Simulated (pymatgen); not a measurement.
# MgCo₂O₄ seen with X-rays and with neutrons

MgCo₂O₄ (space group Pmmn, No. 59), with a = 5.617 Å, b = 10.024 Å and c = 4.869 Å (computed by DFT). Both patterns were computed from this one structure by kinematic theory, for Cu Kα₁ radiation (1.5406 Å) and neutrons of 2.41 Å (nuclear scattering alone). The axis Q = 4π sin θ/λ doesn’t depend on the wavelength, so lines of the same planes stand at the same place.

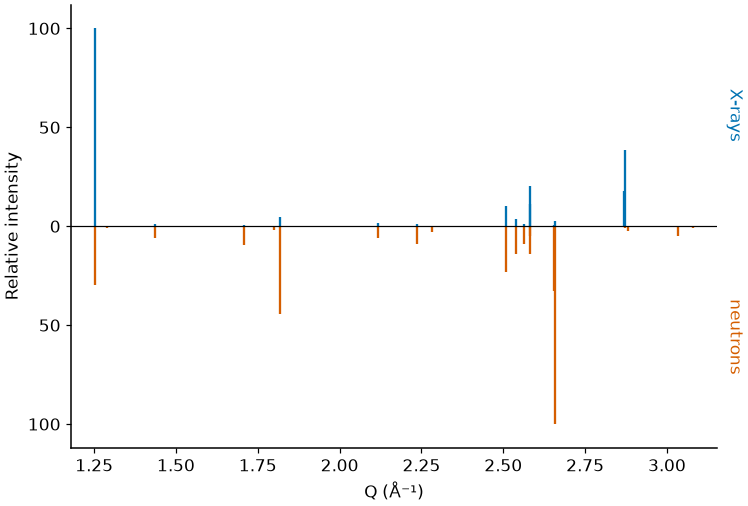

In the range that both cover, (020) (d = 5.012 Å) is the strongest line with X-rays and (211) (d = 2.364 Å) with neutrons. (211) goes from 3 % with X-rays to 100 % with neutrons. (020) goes from 100 % with X-rays to 30 % with neutrons. X-rays scatter from electrons, so Co with 27 of them outweighs O with 8, and the atoms' scattering falls off towards high Q. Neutrons scatter from nuclei, without such a fall-off, and with scattering lengths that have nothing to do with the number of electrons: 2.5 fm for Co, 5.4 fm for Mg and 5.8 fm for O. The X-ray pattern was computed with a B factor of 0.3 Å², the neutron pattern with B factors of 0.7 to 1.2 Å². Both patterns are scaled to their strongest line in the range shown; lines under about 0.5 % are missing. The run says nothing on whether this crystal structure is the stable one.

Measured cost of the runs behind these results (pymatgen, MgCo2O4), all on 1 thread of Arm Neoverse V2, shared host:

| run | wall time |
| --- | --- |
| X-ray powder pattern | 1.2 s |
| neutron powder pattern | 1.3 s |
